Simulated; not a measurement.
# Ba2CuWO6 (I4/m): the volume at zero pressure

Aim: the volume at which the pressure of Ba2CuWO6 (I4/m) vanishes.

Computed with an electronic-structure code (DFT PBE+U (U_eff = 4 eV on Cu 3d), scalar-relativistic, plane waves, PAW, unless a step's input says otherwise).

## Step 1: The structure to begin with

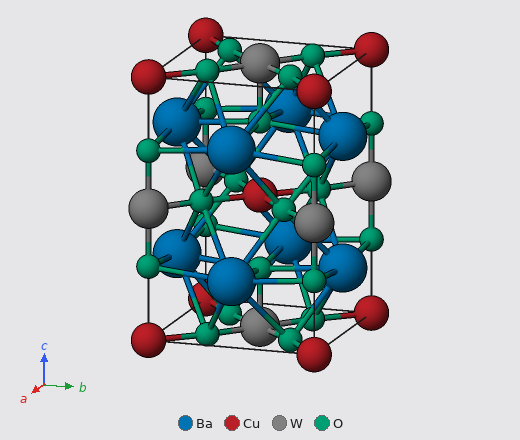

Start, viewed slightly off an axis; barium blue, copper red, tungsten grey, oxygen teal. Atoms on the faces are drawn again on the opposite ones. The cell drawn here is the conventional one.

Coordinates:

```
Ba Cu W O
1.0
    -2.78210    2.78210    4.31815
     2.78210   -2.78210    4.31815
     2.78210    2.78210   -4.31815
Ba Cu W O
2 1 1 6
Direct
  0.75000 0.25000 0.50000
  0.25000 0.75000 0.50000
  0.00000 0.00000 0.00000
  0.50000 0.50000 0.00000
  0.23800 0.27200 0.51000
  0.27200 0.76200 0.03400
  0.76200 0.72800 0.49000
  0.72800 0.23800 0.96600
  0.28000 0.28000 0.00000
  0.72000 0.72000 0.00000
```

Starting moments: Cu 1.00 μB.

## Step 2: First run, at the start cell

Contents of input.yaml:

```yaml
crystal:
  lattice:
    - [-2.7821, 2.7821, 4.31815]
    - [2.7821, -2.7821, 4.31815]
    - [2.7821, 2.7821, -4.31815]
  atoms:
    - { symbol: Ba, position: [0.75, 0.25, 0.5] }
    - { symbol: Ba, position: [0.25, 0.75, 0.5] }
    - { symbol: Cu, position: [0.0, 0.0, 0.0], spin: 1.0 }
    - { symbol: W, position: [0.5, 0.5, 0.0] }
    - { symbol: O, position: [0.238, 0.272, 0.51] }
    - { symbol: O, position: [0.272, 0.762, 0.034] }
    - { symbol: O, position: [0.762, 0.728, 0.49] }
    - { symbol: O, position: [0.728, 0.238, 0.966] }
    - { symbol: O, position: [0.28, 0.28, 0.0] }
    - { symbol: O, position: [0.72, 0.72, 0.0] }
basis:
  ecutwfc: 420
  ecutrho_ratio: 4
kpoints:
  mp_grid: { grid: [4, 4, 4] }
hamiltonian:
  xc: pbe
  hubbard: { sites: [{ species: Cu, l: d, u_eff: 4.0 }] }
scf:
  occupations: { method: gaussian, width: 0.05 }
output:
  forces: true
  stress: true
  eigenvalues: true
  populations: true
  hubbard: { sites: [{ species: Cu, l: d }] }
magnetization:
  spin_polarized: true
```

Launch:

```
$ dft run input.yaml --threads 8 --pin off --max-ram 22528MiB --backend cpu --events-out ev --progress --plain --runs-dir out
```

The log of the run:

```text
Warning: RAYON_NUM_THREADS=8 ignored (pool sized by the plan → 8); use --threads N
Ba: projections on atomic orbitals take those of the free atom [Kr 4d10] 5s2 5p6 6s2, of charge +0.00 (hamiltonian.pseudopotentials.projection_atoms); the dataset's partial waves leave at most 9.7e-6 of an orbital's norm unspanned inside its sphere
Cu: projections on atomic orbitals take those of the free atom [Ne] 3s2 3p6 3d10 4s1, of charge +0.00 (hamiltonian.pseudopotentials.projection_atoms); the dataset's partial waves leave at most 2.0e-6 of an orbital's norm unspanned inside its sphere
W: projections on atomic orbitals take those of the free atom [Kr 4d10 4f14] 5s2 5p6 5d4 6s2, of charge +0.00 (hamiltonian.pseudopotentials.projection_atoms); the dataset's partial waves leave at most 6.5e-5 of an orbital's norm unspanned inside its sphere
O: projections on atomic orbitals take those of the free atom [He] 2s2 2p4, of charge +0.00 (hamiltonian.pseudopotentials.projection_atoms); the dataset's partial waves leave at most 1.9e-8 of an orbital's norm unspanned inside its sphere
Engine: dft, x86_64-unknown-linux-gnu
Pseudopotentials: kind: paw
Pseudopotential: Ba, paw, valence charge 10, recommended cutoff 420 eV (normal), Ba.paw
Pseudopotential: Cu, paw, valence charge 19, recommended cutoff 420 eV (normal), Cu.paw
Pseudopotential: W, paw, valence charge 14, recommended cutoff 420 eV (normal), W.paw
Pseudopotential: O, paw, valence charge 6, recommended cutoff 420 eV (normal), O.paw
Functional definition: PBE
  parameter kappa = 0.804
  parameter beta = 0.06672455060314922
  exchange = pbe_x(kappa = kappa, mu = beta*pi^2/3)
  correlation = pbe_c(beta = beta)
Crystal: 10 atoms, lattice volume = 133.691 Å³
Basis set: ecut = 420 eV, 2615 PW (Γ), exchange–correlation on 80×80×80 points (8 copies of the dense FFT grid, shifted against one another)
Bands: 55, of which v1, the nominal top of the filled ones, is band 45 counted from 1 (44 counted from 0)
Symmetry: 8 space group operations
Space group: I4/m (ITA 87), of the structure as read, at distance tolerance 5.1e-5 Å
Magnetic group: BNS 87.75 (UNI 735), of the structure as read, at distance tolerance 5.1e-5 Å
k-points: 14 of 64
Non-local potential: Ba, projectors of the file, l = 0: 3, l = 1: 2, l = 2: 2, l = 3: 2
Non-local potential: Cu, projectors of the file, l = 0: 3, l = 1: 2, l = 2: 3, l = 3: 1
Non-local potential: W, projectors of the file, l = 0: 3, l = 1: 2, l = 2: 2, l = 3: 1
Non-local potential: O, projectors of the file, l = 0: 2, l = 1: 2, l = 2: 1
PAW form: soft (Blöchl's): semilocal exchange-correlation on the pseudo side does not see the compensation charge
PAW one-centre angular grid: Ba, 194 points (default); XC on 64 Gauss nodes
PAW one-centre angular grid: Cu, 590 points (default); XC on 64 Gauss nodes
PAW one-centre angular grid: W, 590 points (default); XC on 64 Gauss nodes
PAW one-centre angular grid: O, 110 points (default); XC on 64 Gauss nodes
Initial density: superposition of atomic densities (chi_scale 0.1, normalization cell, long waves kept (reshape's long-wave potential 0.01 eV rms))
Starting moments: Σ|m| = 1 μB on 1 of 10 sites
Initial wavefunctions: pseudopotential atomic-orbital guess
Functional: x = pbe(κ = 0.804, μ = 0.2195149727645171), c = pbe(β = 0.06672455060314922)
SCF iter   1: F=—  HF=-32327.515177 eV  |F-HF|=—  |Δ(HF+E_count)|=         —  Δρ=6.74e-2 (↑4.30e-2 ↓6.74e-2)  dr2=2.76e1  dr2_m=1.16e0  M=0.735 μB ∫|m|=0.750 μB  β_m=0.30  ethr=3.10e-3  ⟨swp⟩=10.1  Hψ=8215  notcnv=0  defer=7
preconditioner: auto → Resta (q_TF=auto, 2.549 Å⁻¹)  ε∞=5.6  [insulator: Δε(μ)=0.105 eV  Ē_g=12.491 eV  σ=0.050 eV  W_gap=0.86  n_scr=34 (ndim 8)  ℏωp=26.7 eV  f_vac=0.000  D(μ)=0.85/eV (n_scr^D=0)  ε∞_Penn≈5.6]
spin=Collinear: Resta preconditioning applied to the charge; magnetization (m = ρ↑ − ρ↓) channel mixes plain (no charge-response kernel on spin).
SCF iter   2: F=—  HF=-32322.764789 eV  |F-HF|=—  |Δ(HF+E_count)|=    4.75e0  Δρ=3.28e-2 (↑3.28e-2 ↓3.13e-2)  dr2=1.00e1  dr2_m=2.24e-1  M=0.750 μB ∫|m|=0.785 μB  β_m=0.30  ethr=3.10e-3  ⟨swp⟩=4.4  Hψ=3366  notcnv=0  defer=120
SCF iter   3: F=—  HF=-32320.496670 eV  |F-HF|=—  |Δ(HF+E_count)|=    2.27e0  Δρ=1.80e-2 (↑1.32e-2 ↓1.80e-2)  dr2=1.01e0  dr2_m=1.09e-1  M=0.750 μB ∫|m|=0.784 μB  β_m=0.30  ethr=3.10e-3  ⟨swp⟩=4.9  Hψ=3470  notcnv=0  defer=132
SCF iter   4: F=—  HF=-32320.425322 eV  |F-HF|=—  |Δ(HF+E_count)|=   7.13e-2  Δρ=1.24e-2 (↑9.02e-3 ↓1.24e-2)  dr2=6.03e-1  dr2_m=3.28e-2  M=0.874 μB ∫|m|=0.916 μB  β_m=1.00  ethr=1.13e-3  ⟨swp⟩=3.6  Hψ=2515  notcnv=0  defer=150
SCF iter   5: F=—  HF=-32320.430167 eV  |F-HF|=—  |Δ(HF+E_count)|=   4.84e-3  Δρ=5.60e-3 (↑5.60e-3 ↓5.22e-3)  dr2=2.17e-1  dr2_m=4.06e-4  M=0.882 μB ∫|m|=0.942 μB  β_m=0.30  ethr=6.77e-4  ⟨swp⟩=3.2  Hψ=2788  notcnv=0  defer=143
SCF iter   6: F=—  HF=-32320.509268 eV  |F-HF|=—  |Δ(HF+E_count)|=   7.91e-2  Δρ=1.01e-2 (↑5.96e-3 ↓1.01e-2)  dr2=5.23e-1  dr2_m=2.33e-2  M=0.990 μB ∫|m|=1.050 μB  β_m=1.00  ethr=2.43e-4  ⟨swp⟩=4.2  Hψ=3079  notcnv=0  defer=144
SCF iter   7: F=—  HF=-32320.454705 eV  |F-HF|=—  |Δ(HF+E_count)|=   5.46e-2  Δρ=2.19e-3 (↑2.19e-3 ↓1.87e-3)  dr2=2.83e-2  dr2_m=6.82e-4  M=0.999 μB ∫|m|=1.064 μB  β_m=0.30  ethr=2.43e-4  ⟨swp⟩=3.9  Hψ=3175  notcnv=0  defer=145
SCF iter   8: F=—  HF=-32320.479164 eV  |F-HF|=—  |Δ(HF+E_count)|=   2.45e-2  Δρ=1.19e-3 (↑1.02e-3 ↓1.19e-3)  dr2=6.76e-3  dr2_m=1.12e-4  M=1.000 μB ∫|m|=1.066 μB  β_m=1.00  ethr=3.18e-5  ⟨swp⟩=2.7  Hψ=2940  notcnv=0  defer=146
SCF iter   9: F=—  HF=-32320.494922 eV  |F-HF|=—  |Δ(HF+E_count)|=   1.58e-2  Δρ=1.06e-3 (↑9.64e-4 ↓1.06e-3)  dr2=5.47e-3  dr2_m=1.41e-5  M=1.000 μB ∫|m|=1.068 μB  β_m=0.30  ethr=7.60e-6  ⟨swp⟩=2.4  Hψ=2717  notcnv=0  defer=146
SCF iter  10: F=—  HF=-32320.502416 eV  |F-HF|=—  |Δ(HF+E_count)|=   7.49e-3  Δρ=1.53e-3 (↑2.72e-4 ↓1.53e-3)  dr2=2.06e-3  dr2_m=9.05e-4  M=1.000 μB ∫|m|=1.070 μB  β_m=1.00  ethr=6.15e-6  ⟨swp⟩=2.0  Hψ=2219  notcnv=0  defer=146
SCF iter  11: F=—  HF=-32320.508119 eV  |F-HF|=—  |Δ(HF+E_count)|=   5.70e-3  Δρ=1.53e-3 (↑5.72e-4 ↓1.53e-3)  dr2=4.91e-3  dr2_m=2.89e-4  M=1.000 μB ∫|m|=1.070 μB  β_m=1.00  ethr=2.31e-6  ⟨swp⟩=1.8  Hψ=1705  notcnv=0  defer=146
SCF iter  12: F=—  HF=-32320.511903 eV  |F-HF|=—  |Δ(HF+E_count)|=   3.78e-3  Δρ=1.40e-3 (↑8.07e-4 ↓1.40e-3)  dr2=5.38e-3  dr2_m=1.12e-4  M=1.000 μB ∫|m|=1.070 μB  β_m=1.00  ethr=2.31e-6  ⟨swp⟩=1.9  Hψ=1811  notcnv=0  defer=146
SCF iter  13: F=—  HF=-32320.517846 eV  |F-HF|=—  |Δ(HF+E_count)|=   5.94e-3  Δρ=3.00e-3 (↑1.60e-3 ↓3.00e-3)  dr2=2.35e-2  dr2_m=5.98e-4  M=1.000 μB ∫|m|=1.071 μB  β_m=1.00  ethr=2.31e-6  ⟨swp⟩=2.0  Hψ=2232  notcnv=0  defer=146
SCF iter  14: F=—  HF=-32320.518603 eV  |F-HF|=—  |Δ(HF+E_count)|=   7.58e-4  Δρ=2.31e-3 (↑1.94e-3 ↓2.31e-3)  dr2=2.03e-2  dr2_m=4.20e-5  M=1.000 μB ∫|m|=1.071 μB  β_m=1.00  ethr=2.31e-6  ⟨swp⟩=2.0  Hψ=1863  notcnv=0  defer=146
SCF iter  15: F=—  HF=-32320.526129 eV  |F-HF|=—  |Δ(HF+E_count)|=   7.53e-3  Δρ=4.10e-3 (↑2.76e-3 ↓4.10e-3)  dr2=5.23e-2  dr2_m=5.53e-4  M=1.000 μB ∫|m|=1.072 μB  β_m=1.00  ethr=2.31e-6  ⟨swp⟩=2.0  Hψ=2420  notcnv=0  defer=146
SCF iter  16: F=—  HF=-32320.522059 eV  |F-HF|=—  |Δ(HF+E_count)|=   4.07e-3  Δρ=2.73e-3 (↑2.73e-3 ↓2.57e-3)  dr2=3.14e-2  dr2_m=8.90e-6  M=1.000 μB ∫|m|=1.071 μB  β_m=0.30  ethr=2.31e-6  ⟨swp⟩=2.0  Hψ=2581  notcnv=0  defer=146
Mixer restart at iter 16: flushing history
spin-set hold released at iteration 16 (site moments' squared step at or under half its running peak, from the soft ceiling on): the magnetisation degrees of freedom join the quasi-Newton model from the next iteration; the mixer history was flushed
SCF iter  17: F=—  HF=-32320.517477 eV  |F-HF|=—  |Δ(HF+E_count)|=   4.58e-3  Δρ=1.20e-3 (↑1.20e-3 ↓5.60e-4)  dr2=2.32e-3  dr2_m=6.08e-4  M=1.000 μB ∫|m|=1.068 μB  β_m=0.33  ethr=2.31e-6  ⟨swp⟩=2.4  Hψ=2828  notcnv=0  defer=147
SCF iter  18: F=—  HF=-32320.516916 eV  |F-HF|=—  |Δ(HF+E_count)|=   5.61e-4  Δρ=8.78e-4 (↑8.78e-4 ↓2.93e-4)  dr2=1.36e-3  dr2_m=2.77e-4  M=1.000 μB ∫|m|=1.068 μB  β_m=0.48  ethr=2.31e-6  ⟨swp⟩=2.0  Hψ=2471  notcnv=0  defer=147
SCF iter  19: F=—  HF=-32320.516573 eV  |F-HF|=—  |Δ(HF+E_count)|=   3.43e-4  Δρ=4.87e-4 (↑1.40e-4 ↓4.87e-4)  dr2=1.39e-4  dr2_m=9.31e-5  M=1.000 μB ∫|m|=1.068 μB  β_m=0.74  ethr=1.53e-6  ⟨swp⟩=2.0  Hψ=2039  notcnv=0  defer=147
SCF iter  20: F=—  HF=-32320.516677 eV  |F-HF|=—  |Δ(HF+E_count)|=   1.04e-4  Δρ=3.29e-4 (↑1.31e-4 ↓3.29e-4)  dr2=1.71e-4  dr2_m=2.60e-5  M=1.000 μB ∫|m|=1.069 μB  β_m=0.71  ethr=1.56e-7  ⟨swp⟩=2.4  Hψ=2691  notcnv=0  defer=147
SCF iter  21: F=—  HF=-32320.516660 eV  |F-HF|=—  |Δ(HF+E_count)|=   1.66e-5  Δρ=4.45e-5 (↑3.86e-5 ↓4.45e-5)  dr2=4.98e-6  dr2_m=1.02e-6  M=1.000 μB ∫|m|=1.069 μB  β_m=0.71  ethr=1.56e-7  ⟨swp⟩=2.0  Hψ=2336  notcnv=0  defer=147
SCF iter  22: F=—  HF=-32320.516660 eV  |F-HF|=—  |Δ(HF+E_count)|=   2.73e-7  Δρ=1.59e-5 (↑1.59e-5 ↓1.44e-5)  dr2=6.35e-7  dr2_m=2.61e-8  M=1.000 μB ∫|m|=1.069 μB  β_m=0.75  ethr=5.59e-9  ⟨swp⟩=2.0  Hψ=2634  notcnv=0  defer=147
SCF iter  23: F=—  HF=-32320.516660 eV  |F-HF|=—  |Δ(HF+E_count)|=   3.89e-7  Δρ=9.10e-6 (↑7.93e-6 ↓9.10e-6)  dr2=3.46e-7  dr2_m=7.25e-9  M=1.000 μB ∫|m|=1.069 μB  β_m=0.69  ethr=7.14e-10  ⟨swp⟩=2.0  Hψ=2560  notcnv=0  defer=147
iter 24 met the thresholds in force, and the SCF goes on: an eigenvalue changes by 0.11 meV, over its tolerance of 0.06 meV (output.eigenvalues, Limitations)
SCF iter  24: F=-32320.516660 eV  HF=-32320.516660 eV  |F-HF|=4.63e-9  |Δ(HF+E_count)|=   3.45e-8  Δρ=2.01e-6 (↑1.80e-6 ↓2.01e-6)  dr2=6.14e-9  dr2_m=2.27e-9  M=1.000 μB ∫|m|=1.069 μB  β_m=0.82  ethr=1.12e-10  ⟨swp⟩=18.0  Hψ=10732  notcnv=0
SCF iter  25: F=-32320.516660 eV  HF=-32320.516660 eV  |F-HF|=8.59e-10  |Δ(HF+E_count)|=   8.05e-9  Δρ=5.51e-7 (↑3.72e-7 ↓5.51e-7)  dr2=4.23e-10  dr2_m=1.44e-10  M=1.000 μB ∫|m|=1.069 μB  ethr=6.90e-12  ⟨swp⟩=2.0  Hψ=4278  notcnv=0
SCF 1 converged in 25 iterations: F = -32320.516660 eV  dr2 = 4.23e-10
SCF converged after 25 iterations
an eigenvalue changed by more than its tolerance at an iteration that met the thresholds in force, so the SCF went on 1 time: the last check found none over its tolerance
Magnetization: 1.0000 μB (45.0000 up, 44.0000 down)
Absolute magnetization: 1.0541 μB (∫|ρ↑−ρ↓|, with the PAW one-centre terms)
Spin contamination: 0.0010 ħ² per cell (⟨S²⟩ above its minimum at these occupations)
Per-site moments (μB) at R_I (Å): [(-0.001026533911685576, 1.1525819513429654), (-0.0010265339116856526, 1.1525819513429654), (0.6772781679051036, 0.8295543090703343), (0.014083767603031736, 0.7837442249999999), (0.07121492731704988, 0.7971696365307683), (0.07121492731705008, 0.7971696365307684), (0.0712149273170498, 0.7971696365307683), (0.07121492731705016, 0.7971696365307684), (0.00026387258781936606, 0.7837442249999999), (0.0002638725878193499, 0.7837442250000001)]
Free energy (F): -32320.516660 eV
Harris-Foulkes:  -32320.516660 eV  (|F-HF|=8.59e-10)
Internal energy: -32320.516660 eV  (E = F + TS)
E sigma→0 (E₀):  -32320.516660 eV
Fermi energy:    10.925255 eV
--- Per-component energies (eV) ---
  E_band       = -625.863528
  E_kinetic    = 2139.301806
  E_local      = -9111.306318  (includes V_loc(G=0)·N_el)
  E_nonlocal   = 789.208357
  E_hartree    = 3812.417976
  E_xc         = -1138.694333
  E_vxc        = -1194.822090  (∫ρ·V_xc dr)
  E_hubbard    = 0.567727  (on-site DFT+U / exact-exchange correction)
  E_vhub       = -17.479240  (the Hubbard potential's part of the band-sum identity)
  E_paw        = -21621.723241  (= ΣΔE_a)
  E_vpaw       = -855.616918  (= ΣTr[D̂ρ^β])
  E_aug_tail   = 0.014860  (compensation charges beyond the density's cutoff)
  E_ewald      = -7190.303494
  E_smearing   = -0.000000  (= −TS)
  E_closure    = -0.000000  (closes the sum)
  Σ components = -32320.516660   (vs F -32320.516660, Δ=0.00e0)
--- Forces (eV/Å), atoms counted from 1 ---
  atom   1  Ba    -0.00000000     0.00000000     0.00000000
  atom   2  Ba     0.00000000     0.00000000     0.00000000
  atom   3  Cu     0.00000000    -0.00000000     0.00000000
  atom   4  W      0.00000000     0.00000000     0.00000000
  atom   5  O     -0.18438777    -0.13657345     0.00000000
  atom   6  O      0.13657345    -0.18438777     0.00000000
  atom   7  O      0.18438777     0.13657345     0.00000000
  atom   8  O     -0.13657345     0.18438777     0.00000000
  atom   9  O      0.00000000     0.00000000    -0.52990128
  atom  10  O      0.00000000     0.00000000     0.52990128
  max |Σ_I F_I| component: 1.11e-16 eV/Å
--- Stress (GPa, compression-positive) ---
        4.523759      -0.000019       0.000000
        0.000019       4.523759       0.000000
        0.000000       0.000000       6.641734
  P = ⅓ Tr σ = 5.2298 GPa (52.298 kbar)
--- Band table (eV; the first three rows and the last of 28) ---
  k-point 0 ↑: bands = ["-101.6675", "-63.8823", "-59.4759", "-59.4759", "-58.0913", "-28.1710", "-28.1710", "-28.1448", "-14.5153", "-14.2783", "-7.0495", "-6.3861", "-6.2789", "-5.8444", "-5.8444", "-5.5287", "-0.4462", "-0.4462", "-0.0993", "0.1992", "0.4145", "0.4145", "4.0903", "4.4877", "5.7172", "5.9009", "6.5030", "6.5030", "7.4701", "7.4701", "7.4715", "7.5909", "7.5909", "8.0269", "8.2291", "8.2787", "9.0789", "9.2129", "9.2129", "9.8461", "9.8461", "10.0061", "10.1840", "10.1840", "10.3353", "13.7729", "14.0174", "14.0174", "14.9998", "16.0619", "16.4013", "16.8282", "16.8282", "16.9657", "18.8078"]
  k-point 1 ↑: bands = ["-101.6674", "-63.8823", "-59.4758", "-59.4758", "-58.0913", "-28.1714", "-28.1711", "-28.1448", "-14.4545", "-14.3181", "-7.0277", "-6.5209", "-6.3020", "-5.9461", "-5.8979", "-5.6355", "-0.0986", "0.0689", "0.1548", "0.2874", "0.4637", "0.5022", "4.1996", "5.4550", "5.6812", "5.7957", "5.9421", "6.1686", "6.5616", "6.9417", "7.0355", "7.2429", "7.6823", "7.8422", "8.2343", "8.6530", "8.7712", "9.1393", "9.2981", "9.5652", "9.5662", "9.7995", "10.0297", "10.0551", "10.1548", "13.7790", "14.0893", "14.1781", "16.0409", "16.6448", "17.0288", "17.5321", "17.9122", "18.1240", "18.5912"]
  k-point 2 ↑: bands = ["-101.6674", "-63.8825", "-59.4758", "-59.4758", "-58.0913", "-28.1714", "-28.1712", "-28.1449", "-14.3918", "-14.3570", "-7.1036", "-6.7216", "-6.2859", "-5.9944", "-5.8135", "-5.7342", "0.3156", "0.3322", "0.4210", "0.5141", "0.5944", "0.7091", "4.1299", "4.3898", "5.5761", "5.7666", "5.9605", "6.5406", "6.6294", "6.8650", "7.1186", "7.4747", "7.5448", "7.9782", "8.2361", "8.3330", "8.4561", "8.6240", "9.0850", "9.1207", "9.2684", "9.6827", "9.7089", "9.7768", "10.1116", "13.5468", "14.4234", "14.4469", "15.8911", "17.3450", "18.0845", "18.1594", "18.2232", "18.3361", "18.9415"]
  k-point 13 ↓: bands = ["-100.7611", "-63.8683", "-58.3202", "-58.3202", "-57.7738", "-28.1486", "-28.1486", "-28.1364", "-14.4479", "-14.3118", "-7.1812", "-6.4428", "-6.1667", "-5.8248", "-5.8248", "-5.4416", "0.0560", "0.0560", "0.4671", "0.4671", "0.5776", "0.6766", "4.5812", "5.2577", "5.7137", "5.9681", "6.2534", "6.2534", "7.2681", "7.2952", "7.2952", "7.4199", "7.4199", "8.1597", "8.6672", "8.7913", "8.8908", "9.5219", "9.5219", "9.6759", "9.6759", "9.9138", "9.9138", "10.4443", "11.2486", "13.6142", "14.4775", "14.4775", "16.2141", "16.4967", "17.5222", "18.4013", "18.7406", "19.1671", "19.3872"]
Occupation matrices written to <dir>
--- Löwdin populations: 10 sites ---
  site symbol       q [e]    m [muB]
     0     Ba      8.2410    -0.0008
     1     Ba      8.2410    -0.0008
     2     Cu     17.8410     0.6229
     3      W     12.3304     0.0147
     4      O      6.9085     0.0889
     5      O      6.9085     0.0889
     6      O      6.9085     0.0889
     7      O      6.9085     0.0889
     8      O      6.9440     0.0009
     9      O      6.9440     0.0009
  spilling = 0.009266 (of n_electrons = 89.000000)
--- Occupation matrices: 1 shell (run DFT+U table (all-electron-ortho-atomic); ε = 2.00e-3) ---
  Cu2 d_3D: site group C4h (4/m)
  Cu2 d_3D up     Tr n = 4.9695  λ = 0.990 0.991 0.995 0.997 0.997  [2× z2 0.50 Ag(0.50) | 3× xz 0.33 Eg(0.67)]
  Cu2 d_3D dn     Tr n = 4.3379  λ = 0.361 0.989 0.995 0.996 0.996  [xy 0.99 Bg(1.00) | z2 1.00 Ag(1.00) | 3× xz 0.33 Eg(0.67)]
  Tr n, λ and their labels are of the run-group-symmetrised matrices; stabiliser: 8 of 16 elements of G0×{1,Θ} (closed), max defect 2.3e-15 at τ = 4.2e-4
```

Wall time 7.4 s (8 threads of AMD EPYC 7R43 (Zen 3), shared host); peak memory 0.93 GiB.

Read off: volume 13.369 Å³/atom, pressure 5.23 GPa, mesh gap 0.64 eV, moments in the atoms' spheres Cu 0.68; O 0.07 μB.

(Part 1 of 4 ends here.)
